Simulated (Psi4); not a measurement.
# C2H2O (ethenone): PBE/aug-cc-pVDZ

What is the vertical ionisation energy of C2H2O (ethenone) at PBE/aug-cc-pVDZ? 

The results are computed with Psi4 1.11.

3 further runs of the same task are left out: 2 that didn't finish, 1 set aside as unsound or not needed.

**The experiment to reproduce.**

From NIST CCCBDB, for the gas: dipole moment 1.42 D.

The runs below are set against these values where they give the same quantity.

## 1. The system as given

C2H2O: 5 atoms, total charge 0, spin state singlet. As SMILES, `C=C=O`. The coordinates come from a PBE0-D4/def2-TZVP relaxation.

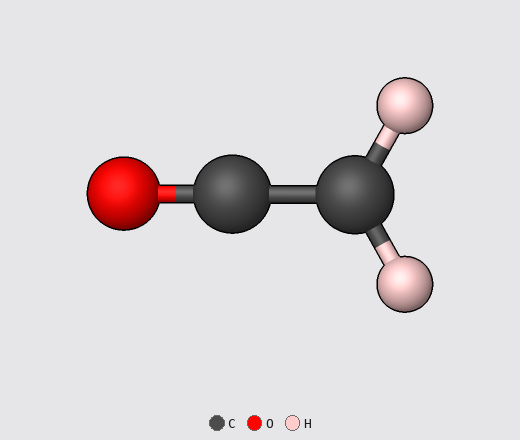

Viewed from a chosen angle; carbon dark grey, oxygen red, hydrogen pink.

## 2. Energy and gradient at PBE/aug-cc-pVDZ

Input file c2h2o.xyz:

```xyz
5
C2H2O
C     -0.361800     0.279000    -0.270700
C      0.535300    -0.429800     0.362500
O      1.329000    -1.057000     0.922700
H     -1.204100    -0.217300    -0.729100
H     -0.248500     1.351400    -0.326800
```

Input file c2h2o.py:

```python
import psi4

psi4.set_memory(1600000000)
psi4.set_num_threads(1)
psi4.set_output_file('output.dat', False)

with open('c2h2o.xyz') as f:
    atoms = ''.join(f.readlines()[2:])
mol = psi4.geometry('0 1\n' + atoms + 'symmetry c1')

psi4.set_options({
    'basis': 'aug-cc-pVDZ',
    'puream': True,
    'e_convergence': 1e-09,
    'd_convergence': 1e-08,
    'scf_type': 'pk',
    'dft_radial_points': 99,
    'dft_spherical_points': 590,
})

e, wfn = psi4.gradient("pbe", return_wfn=True)
psi4.oeprop(wfn, "DIPOLE", "LOWDIN_CHARGES", "WIBERG_LOWDIN_INDICES", title="PBE")
print('gradient / Eh bohr^-1')
print(e.np.round(6))
print(f'energy = {wfn.energy():.10f} Eh')
```

The run is started by

```
$ python c2h2o.py
```

output.dat:

```text
[...]
  Running in c1 symmetry.
[...]
  Nuclear repulsion =   58.789494011643441
[...]
  Multiplicity = 1
[...]
  Nalpha       = 11
  Nbeta        = 11
[...]
    Number of basis functions: 87
[...]
   @RKS iter   1:  -152.11081480792001   -1.61252e-01   9.21060e-03 ADIIS/DIIS
[...]
   @RKS iter  11:  -152.44632963199928   -4.43379e-12   2.36563e-09 DIIS
[...]
    Orbital Energies [Eh]
    ---------------------
    Doubly Occupied:
       1A    -18.838872     2A    -10.015024     3A     -9.905820
       4A     -1.040778     5A     -0.712132     6A     -0.488290
       7A     -0.446070     8A     -0.440002     9A     -0.407038
      10A     -0.370138    11A     -0.215670
[...]
  @RKS Final Energy:  -152.44632963199928
   => Energetics <=
    Nuclear Repulsion Energy =             58.7894940116434412
    One-Electron Energy =                -322.4584664281115920
    Two-Electron Energy =                 131.1557042674972422
    DFT Exchange-Correlation Energy =     -19.9330614830283963
    Empirical Dispersion Energy =           0.0000000000000000
    VV10 Nonlocal Energy =                  0.0000000000000000
    Total Energy =                       -152.4463296319992764
[...]
  -Total Gradient:
     Atom            X                  Y                   Z
    ------   -----------------  -----------------  -----------------
       1        0.008373059760    -0.006665997786     0.005914500317
       2        0.015294295155    -0.012070352201     0.010794767007
       3       -0.031416435634     0.024819234163    -0.022174254999
       4        0.008012368257     0.003740013313     0.004475791610
       5       -0.000263263535    -0.009822915729     0.000989212982
[...]
 Multipole Moments:
 ------------------------------------------------------------------------------------
     Multipole            Electronic (a.u.)      Nuclear  (a.u.)        Total (a.u.)
 ------------------------------------------------------------------------------------
 L = 1.  Multiply by 2.5417464519 to convert [e a0] to [Debye]
 Dipole X            :          1.9638382           -2.3341817           -0.3703435
 Dipole Y            :         -1.5517588            1.8444125            0.2926537
 Dipole Z            :          1.3861063           -1.6474784           -0.2613721
 Magnitude           :                                                    0.5395516
[...]
```

The script printed:

```text
gradient / Eh bohr^-1
[[ 0.008373 -0.006666  0.005915]
 [ 0.015294 -0.01207   0.010795]
 [-0.031416  0.024819 -0.022174]
 [ 0.008012  0.00374   0.004476]
 [-0.000263 -0.009823  0.000989]]
energy = -152.4463296320 Eh
```

Wall time 29 s (1 thread of AMD EPYC 7R43 (Zen 3), shared host); peak memory 1 GiB.

## 3. The doublet cation

Input file c2h2o.dat:

```
memory 1.6 GB

molecule mol {
  1 2
  C     -0.68370291     0.52723359    -0.51154886
  C      1.01157039    -0.81220429     0.68502572
  O      2.51144602    -1.99744051     1.74365030
  H     -2.27541923    -0.41063749    -1.37779932
  H     -0.46959694     2.55377588    -0.61756250
  units bohr
  symmetry c1
}

set basis aug-cc-pVDZ
set reference uks
set puream true
set e_convergence 1e-09
set d_convergence 1e-08
set scf_type pk
set dft_radial_points 99
set dft_spherical_points 590
set maxiter 200

E, wfn = gradient("pbe", return_wfn=True)
oeprop(wfn, "DIPOLE", "QUADRUPOLE", "WIBERG_LOWDIN_INDICES", title="PBE")
print_variables()
```

The run is started by

```
$ psi4 c2h2o.dat c2h2o.out -n 1
```

c2h2o.out, cut to the lines that bear on the results:

```text
[...]
  Running in c1 symmetry.
[...]
  Nuclear repulsion =   58.789494032139807
[...]
  Multiplicity = 2
[...]
  Nalpha       = 11
  Nbeta        = 10
[...]
    Number of basis functions: 87
[...]
   @UKS iter   1:  -151.96021409214794   -1.06516e-02   5.73717e-03 DIIS/ADIIS
[...]
   @UKS iter  12:  -152.08966383391098   -1.44951e-11   6.41709e-09 DIIS
[...]
   @S^2 Observed:                7.544154867E-01
[...]
  @UKS Final Energy:  -152.08966383391098
   => Energetics <=
    Nuclear Repulsion Energy =             58.7894940321398067
    One-Electron Energy =                -315.5271461375052695
    Two-Electron Energy =                 124.2548026088353765
    DFT Exchange-Correlation Energy =     -19.6068143373809001
    Empirical Dispersion Energy =           0.0000000000000000
    VV10 Nonlocal Energy =                  0.0000000000000000
    Total Energy =                       -152.0896638339109757
[...]
  -Total Gradient:
     Atom            X                  Y                   Z
    ------   -----------------  -----------------  -----------------
       1        0.039465477080    -0.031232314676     0.027858993751
       2       -0.064293395534     0.050815901936    -0.045379169506
       3        0.010745439011    -0.008497149278     0.007583967069
       4        0.014589838634     0.006837171631     0.008147326094
       5       -0.000507327722    -0.017923633494     0.001788904896
[...]
 Multipole Moments:
 ------------------------------------------------------------------------------------
     Multipole            Electronic (a.u.)      Nuclear  (a.u.)        Total (a.u.)
 ------------------------------------------------------------------------------------
 L = 1.  Multiply by 2.5417464519 to convert [e a0] to [Debye]
 Dipole X            :          1.3151519           -2.3341817           -1.0190299
 Dipole Y            :         -1.0391664            1.8444125            0.8052460
 Dipole Z            :          0.9282424           -1.6474784           -0.7192360
 Magnitude           :                                                    1.4846358
 L = 2.  Multiply by 1.3450342976 to convert [e a0^2] to [Debye ang]
 Quadrupole XX       :        -55.8750545           48.0934342           -7.7816203
 Quadrupole XY       :         32.6282427          -34.0367262           -1.4084835
[...]
```

Wall time 48 s (1 thread of AMD EPYC 7R43 (Zen 3), shared host); peak memory 1 GiB.

## 4. Outcome

Level: PBE/aug-cc-pVDZ.

```
                                          quantity          value
                       singlet C2H2O: total energy  -152.44633 Eh
                      singlet C2H2O: dipole moment         1.37 D
                        singlet C2H2O: HOMO energy       -5.87 eV
                        singlet C2H2O: LUMO energy       -2.11 eV
                      singlet C2H2O: HOMO–LUMO gap        3.76 eV
           singlet C2H2O: largest force on an atom     2.353 eV/Å
                      doublet cation: total energy  -152.08966 Eh
doublet cation: HOMO energy (highest over α and β)      -15.26 eV
 doublet cation: LUMO energy (lowest over α and β)      -13.55 eV
                              doublet cation: ⟨S²⟩          0.754
          doublet cation: largest force on an atom     4.817 eV/Å
vertical ionisation energy (to the doublet cation)       9.705 eV
```

In words: The vertical ionisation energy comes to 9.71 eV (936 kJ/mol). The largest force (singlet C2H2O) is 2.35 eV/Å: the shape isn't a stationary point for this species at this level. −ε(HOMO) before ionisation, 5.87 eV, is 3.84 eV below this ionisation energy. At PBE/aug-cc-pVDZ: Experiment gives 1.42 D for the dipole moment (NIST CCCBDB), so the computed value is 0.05 D (3 %) too low.
